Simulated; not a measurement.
# SiH3+ (triplet): correlated methods under varied settings at distance Si1–H3 = 1.372 Å

What do other methods and options give for SiH3+ (triplet) at this geometry, and how long do they take?

Program: an electronic-structure code, Gaussian basis. Level of theory: the settings change from run to run. These are calculated values, not measurements.

15 further runs of the same task are left out: 11 that didn't finish, 4 set aside as unsound or not needed.

## Step 1: The geometry

The geometry derives from a PBE0/def2-TZVP stationary point (not a proven minimum). One bond is set to the value named and the two fragments are kept rigid.

4 atoms, charge 1, spin multiplicity 3.

Atoms are counted from 1 here; the program's logs count them from 0.

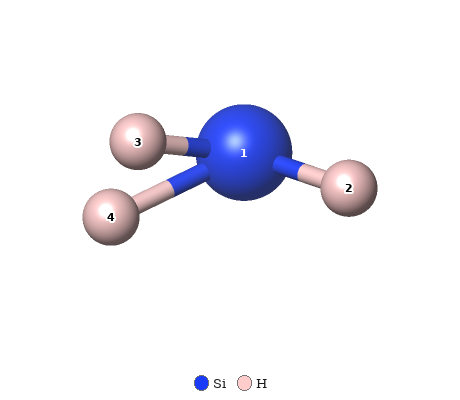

The structure; silicon blue, hydrogen pink; atoms are numbered from 1 in the order of the file.

Geometry (Å):

```
Si    0.0027    0.0652   -0.0689
H     0.0027   -1.2279   -0.8137
H     0.3585   -0.2567    1.2164
H    -0.4366   -0.3322    1.5181
```

## Step 2: MP2 on ROHF/cc-pVDZ

File in.yaml:

```yaml
crystal:
  periodic: [false, false, false]
  atoms:
    - {symbol: Si, position_ang: [0.002706, 0.065203, -0.068937]}
    - {symbol: H, position_ang: [0.002706, -1.227944, -0.813669]}
    - {symbol: H, position_ang: [0.358517, -0.256666, 1.216436]}
    - {symbol: H, position_ang: [-0.436615, -0.332209, 1.518117]}
basis:
  gaussian: {orbitals: cc-pVDZ}
total_charge: 1
magnetization: {spin_polarized: false, initial_magnetization: 2}
correlation: {method: mp2, electrons: valence}
output: {forces: true}
```

Command:

```
$ dft run in.yaml --threads 1 --pin off --events-out ev --progress --plain --max-ram 2393MiB
```

The log of the run, cut to the lines that bear on the results:

```text
Functional definition: HF
  name "HF"
  cite "Fock, Z. Phys. 61, 126 (1930) doi:10.1007/BF01340294"
  parent pbe
[...]
313 factors; integrals over basis functions are off by at most 1.2e-3 eV
[...]
mean field -7897.23401871 eV, -290.2179972502 hartree, gradient 2.8e-6 eV, S^2 2.000000; 0 other end points of the search recorded, 0 dependent functions left out
[...]
5 core orbitals not correlated: weight in the atoms' cores, before any rotation towards them, 1.000 or more for the frozen orbitals, at most 0.000 for the correlated occupied ones
reference -7897.23401871 eV, -290.2179972502 hartree; 4, 2 occupied and 24, 26 virtual orbitals, 313 factors
second order -2.11314071 eV of doubles, -0.03185942 eV of singles
[...]
Total energy: -7899.37901884 eV, -290.2968245510 hartree
Atom 0 at     0.002706     0.065203    -0.068937 Å, force    -1.432128     0.766735    -4.488009 eV/Å
Atom 1 at     0.002706    -1.227944    -0.813669 Å, force    -0.036814     0.238988     0.032945 eV/Å
Atom 2 at     0.358517    -0.256666     1.216436 Å, force     2.069689    -1.033357     4.642656 eV/Å
Atom 3 at    -0.436615    -0.332209     1.518117 Å, force    -0.600748     0.027633    -0.187592 eV/Å
Dipole moment:    -0.020744    -0.028793     0.269444 e Å
```

Run time: 0.3 s. Hardware: 1 thread of AMD EPYC 7B13, shared host.

## Step 3: CASSCF(2,10)/cc-pVDZ

in.yaml, as its differences from that of step 2:

```diff
@@ -11,3 +11,3 @@
 magnetization: {spin_polarized: false, initial_magnetization: 2}
-correlation: {method: mp2, electrons: valence}
+correlation: {active_space: {window: {electrons: 2, orbitals: 10}}}
 output: {forces: true}
```

Same command.

The log of the run, cut to the lines that bear on the results:

```text
Functional definition: HF
  name "HF"
  cite "Fock, Z. Phys. 61, 126 (1930) doi:10.1007/BF01340294"
  parent pbe
[...]
313 factors; integrals over basis functions are off by at most 1.2e-3 eV
[...]
mean field -7897.23401871 eV, -290.2179972502 hartree, gradient 2.8e-6 eV, S^2 2.000000; 0 other end points of the search recorded, 0 dependent functions left out
[...]
Total energy: -7897.40698705 eV, -290.2243537193 hartree
Atom 0 at     0.002706     0.065203    -0.068937 Å, force    -1.473361     0.581166    -4.730760 eV/Å
Atom 1 at     0.002706    -1.227944    -0.813669 Å, force    -0.033946     0.439708     0.121534 eV/Å
Atom 2 at     0.358517    -0.256666     1.216436 Å, force     1.673068    -1.103248     4.952205 eV/Å
Atom 3 at    -0.436615    -0.332209     1.518117 Å, force    -0.165760     0.082373    -0.342979 eV/Å
Dipole moment:    -0.025348    -0.009183     0.293376 e Å
```

Wall time 2.2 s (1 thread of AMD EPYC 7B13, shared host).

From the report: 100 determinants; active occupations 0.99, 0.99, 0.00, 0.00, 0.00, 0.00, 0.00, 0.00, 0.00, 0.00.

## Step 4: MRCISD+Q(2,8)/cc-pVDZ

in.yaml, as its differences from that of step 3:

```diff
@@ -8,6 +8,6 @@
 basis:
-  gaussian: {orbitals: cc-pVDZ}
+  gaussian: {orbitals: cc-pVDZ, point_charges: [{charge: 0.50, position_ang: [3.633, -0.516, -0.101]}]}
 total_charge: 1
 magnetization: {spin_polarized: false, initial_magnetization: 2}
-correlation: {active_space: {window: {electrons: 2, orbitals: 10}}}
-output: {forces: true}
+correlation: {method: fic_mrcisd_q, electrons: outside_noble_gas, active_space: {window: {electrons: 2, orbitals: 8}}}
+accuracy: high
```

The command is unchanged.

The log of the run, cut to the lines that bear on the results:

```text
Functional definition: HF
  name "HF"
  cite "Fock, Z. Phys. 61, 126 (1930) doi:10.1007/BF01340294"
  parent pbe
[...]
696 factors; integrals over basis functions are off by at most 3.6e-9 eV
[...]
mean field -7895.40209698 eV, -290.1506753682 hartree, gradient 1.6e-8 eV, S^2 2.000000; 0 other end points of the search recorded, 0 dependent functions left out
[...]
contracted CI cycle  11: correlation -2.53957815 eV, -0.0933277754 hartree, residual 6.14e-5 eV
contracted CI cycle  12: correlation -2.53957815 eV, -0.0933277754 hartree, residual 2.03e-5 eV
contracted CI cycle  13: correlation -2.53957815 eV, -0.0933277754 hartree, residual 6.26e-6 eV
contracted CI cycle  14: correlation -2.53957815 eV, -0.0933277754 hartree, residual 1.73e-6 eV
state -7895.57314134 eV, -290.1569611326 hartree; corrected -7898.26199214 eV, -290.2557745770 hartree
Total energy: -7898.26199214 eV, -290.2557745770 hartree
```

Run time: 3.6 s. Hardware: 1 thread of AMD EPYC 7B13, shared host; peak memory 0.29 GiB.

From the report: 64 determinants; active occupations 0.99, 0.99, 0.00, 0.00, 0.00, 0.00, 0.00, 0.00.

## Step 5: CASCI(2,4)/6-31G

File in.yaml:

```yaml
crystal:
  periodic: [false, false, false]
  atoms:
    - {symbol: Si, position_ang: [0.002706, 0.065203, -0.068937]}
    - {symbol: H, position_ang: [0.002706, -1.227944, -0.813669]}
    - {symbol: H, position_ang: [0.358517, -0.256666, 1.216436]}
    - {symbol: H, position_ang: [-0.436615, -0.332209, 1.518117]}
basis:
  gaussian: {orbitals: 6-31G}
total_charge: 1
magnetization: {spin_polarized: false, initial_magnetization: 2}
correlation: {active_space: {window: {electrons: 2, orbitals: 4}, fixed_orbitals: true}}
```

Launched as before.

The log of the run, cut to the lines that bear on the results:

```text
Functional definition: HF
  name "HF"
  cite "Fock, Z. Phys. 61, 126 (1930) doi:10.1007/BF01340294"
  parent pbe
[...]
236 factors; integrals over basis functions are off by at most 7.4e-4 eV
[...]
mean field -7895.51719231 eV, -290.1549050438 hartree, gradient 2.8e-6 eV, S^2 2.000000; 0 other end points of the search recorded, 0 dependent functions left out
reference -7895.51719231 eV, -290.1549050438 hartree; 9, 7 occupied and 10, 12 virtual orbitals, 236 factors
state -7895.52859480 eV, -290.1553240774 hartree
Total energy: -7895.52859480 eV, -290.1553240774 hartree
```

Wall time 0.12 s (1 thread of AMD EPYC 7B13, shared host).

From the report: 16 determinants; active occupations 1.00, 1.00, 0.00, 0.00.

## Step 6: NEVPT2(2,4)/cc-pVDZ

in.yaml, as its differences from that of step 5:

```diff
@@ -8,5 +8,6 @@
 basis:
-  gaussian: {orbitals: 6-31G}
+  gaussian: {orbitals: cc-pVDZ}
 total_charge: 1
 magnetization: {spin_polarized: false, initial_magnetization: 2}
-correlation: {active_space: {window: {electrons: 2, orbitals: 4}, fixed_orbitals: true}}
+correlation: {method: sc_nevpt2, electrons: outside_noble_gas, active_space: {window: {electrons: 2, orbitals: 4}, states: [{multiplicity: 3, weights: [1, 1, 1]}], root: 0}}
+output: {forces: true}
```

The command is unchanged.

The log of the run, cut to the lines that bear on the results:

```text
Functional definition: HF
  name "HF"
  cite "Fock, Z. Phys. 61, 126 (1930) doi:10.1007/BF01340294"
  parent pbe
[...]
613 factors; integrals over basis functions are off by at most 1.9e-7 eV
[...]
mean field -7897.23405840 eV, -290.2179987087 hartree, gradient 2.8e-6 eV, S^2 2.000000; 0 other end points of the search recorded, 0 dependent functions left out
[...]
Total energy: -7899.45407835 eV, -290.2995829370 hartree
Atom 0 at     0.002706     0.065203    -0.068937 Å, force    -1.408466     0.829204    -4.471586 eV/Å
Atom 1 at     0.002706    -1.227944    -0.813669 Å, force    -0.047538     0.157652    -0.047603 eV/Å
Atom 2 at     0.358517    -0.256666     1.216436 Å, force     2.027464    -1.003036     4.678328 eV/Å
Atom 3 at    -0.436615    -0.332209     1.518117 Å, force    -0.571460     0.016179    -0.159139 eV/Å
Dipole moment:    -0.023030    -0.028342     0.271072 e Å
```

Wall time 0.85 s (1 thread of AMD EPYC 7B13, shared host).

From the report: 16 determinants; active occupations (of the averaged states) 0.98, 0.35, 0.35, 0.31.

## Step 7: BCCD on ROHF/cc-pVDZ

in.yaml, as its differences from that of step 6:

```diff
@@ -11,3 +11,3 @@
 magnetization: {spin_polarized: false, initial_magnetization: 2}
-correlation: {method: sc_nevpt2, electrons: outside_noble_gas, active_space: {window: {electrons: 2, orbitals: 4}, states: [{multiplicity: 3, weights: [1, 1, 1]}], root: 0}}
-output: {forces: true}
+correlation: {method: bccd, electrons: outside_noble_gas}
+scf: {lower_state_search: off}
```

The command is unchanged.

The log of the run, cut to the lines that bear on the results:

```text
Functional definition: HF
  name "HF"
  cite "Fock, Z. Phys. 61, 126 (1930) doi:10.1007/BF01340294"
  parent pbe
[...]
313 factors; integrals over basis functions are off by at most 1.2e-3 eV
[...]
mean field -7897.23401871 eV, -290.2179972502 hartree, gradient 2.8e-6 eV, S^2 2.000000; 0 other end points of the search recorded, 0 dependent functions left out
[...]
reference -7897.23401871 eV, -290.2179972502 hartree; 4, 2 occupied and 24, 26 virtual orbitals, 313 factors
second order -2.11314071 eV of doubles, -0.03185942 eV of singles
cycle   1  -2.59664059 eV  change   -4.5e-1 eV  update   5.1e-2
[...]
cycle  11  -2.77115319 eV  change   -1.0e-6 eV  update   2.5e-6
Total energy: -7900.00517190 eV, -290.3198352516 hartree
Checks for a lower state left out: stability, starts, cluster_reference, orbital_swaps, neighbouring_geometries, increment
```

Run time: 0.36 s. Hardware: 1 thread of AMD EPYC 7B13, shared host.

From the report: correlation -2.7712 eV; largest double amplitude 0.03.

[end of part 1 of 3]
